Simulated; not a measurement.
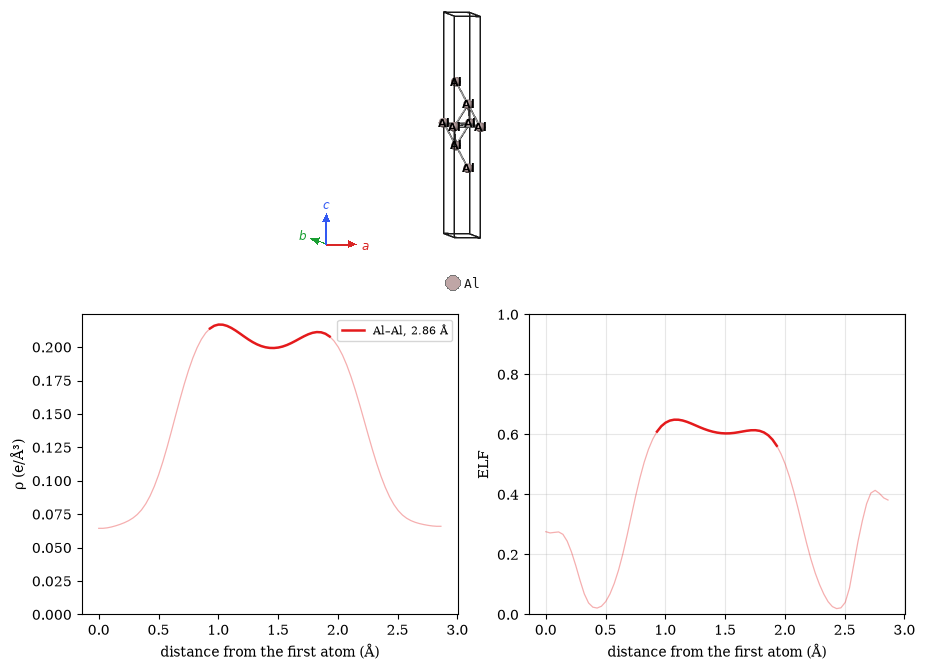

*Al (slab). Valence pseudo-density and electron localisation function along straight lines between neighbouring atoms. Thin, pale parts lie inside the atomic spheres. The structure is drawn too.*

All numbers below come from Kohn-Sham DFT of a periodic cell, PBE, built-in PAW.

In a PAW calculation such maps are meaningful between the atoms, not at the nuclei.

> What can be read from the curves?

Al–Al (2.86 Å): the density is about 0.2 e/Å³ at the midpoint; the ELF peaks at about 0.65 between the atoms.

Run time: the run behind this (5 atoms in its input) took 1 s of wall time on 4 threads of Intel Xeon Platinum 8259CL (Skylake/Cascade Lake), with a peak memory of 0.49 GiB. The host was shared, and the program was a development build.
